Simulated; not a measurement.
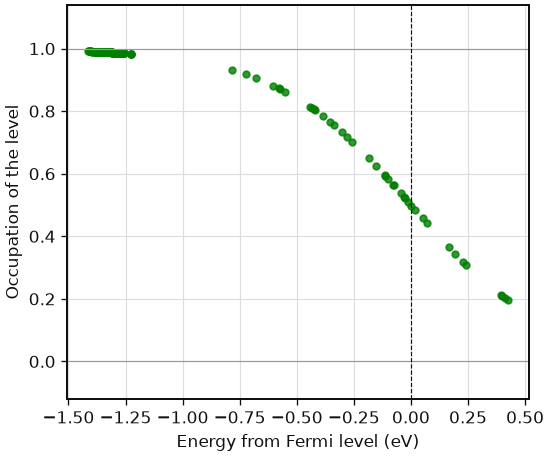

Occupations of the one-electron levels of the k mesh against their energy, from a run on Au, space group I4/mmm (No. 139), 1 atom in the cell, with the program.

Name the smearing function and its width.

Answer. Fermi-Dirac smearing with a width of 0.3 eV. The occupations stay between 0 and 1 and have long exponential tails; the slope at the Fermi level is 1/(4 × width).

Is that width safe?

Answer. It is wide: energies, forces and moments pick up smearing errors, and small gaps get partly filled, so it should be reduced or extrapolated to zero width.

The run behind this needed 17 s of wall time on one thread of Arm Neoverse V2. The host was shared, and the program was a development build.
